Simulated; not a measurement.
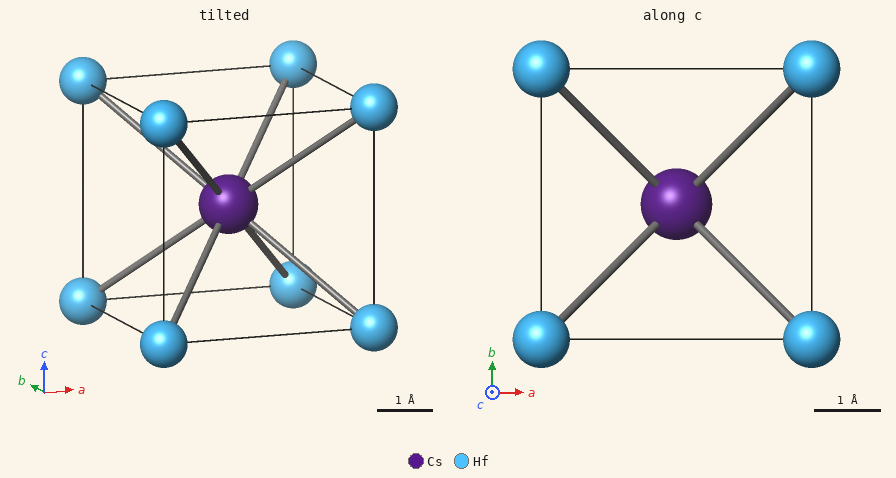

Ball-and-stick drawing of the structure, looking slightly off an axis and along the c axis. The conventional unit cell is drawn as a box. Cell: a = 4.16 Å, b = 4.16 Å, c = 4.16 Å, α = 90.00°, β = 90.00°, γ = 90.00°.

Starting structure: a structure type filled with these elements by a generator (whether the compound takes this form wasn't checked). Earlier steps of the study may have refined or changed the cell and positions. A calculation with the program used it as input.

Question: What structure is drawn here?

Answer: The formula is CsHf. The lattice is primitive cubic and the space group Pm-3m (No. 221). This arrangement goes by the name caesium chloride (CsCl, B2) type. It has 2 atoms to the cell (1 Cs, 1 Hf). Cs bonds to eight Hf in a cubic arrangement at about 3.6 Å. Each Hf has eight Cs in a cubic arrangement at about 3.6 Å. The bonds build a three-dimensional framework.

All computed values are from DFT PBE, scalar-relativistic, plane waves, PAW. Settings: a basis cut at 420 eV, Brillouin-zone sampling on a 14×14×14 mesh, Gaussian smearing of 0.1 eV, no spin polarisation.

Question: Does it come out as a metal, or with a gap?

Answer: A metal: bands cross the Fermi level.

Question: State the Bader charges by element.

Answer: Cs +0.16 e; Hf -0.16 e.

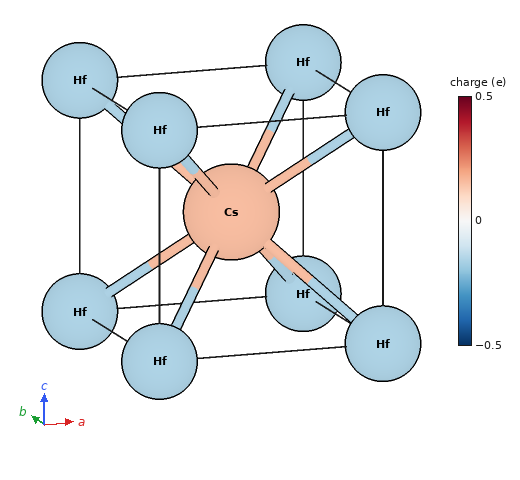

The atoms coloured by those charges. The run's cell of 2 atoms is drawn.

Question: Is the structure in equilibrium?

Answer: Yes. All forces vanish to within 0.01 eV/Å. The pressure is 0.0 GPa, close to zero.

The PBE single point behind this (2 atoms in its input) took 30 s of wall time on one thread of Arm Neoverse V2, with a peak memory of 0.47 GiB. Launch command: `dft run input.yaml --threads 1 --pin off --max-ram 2048MiB --backend cpu --events-out ev --progress --plain --runs-dir out`. The host was shared, and the program was a development build.
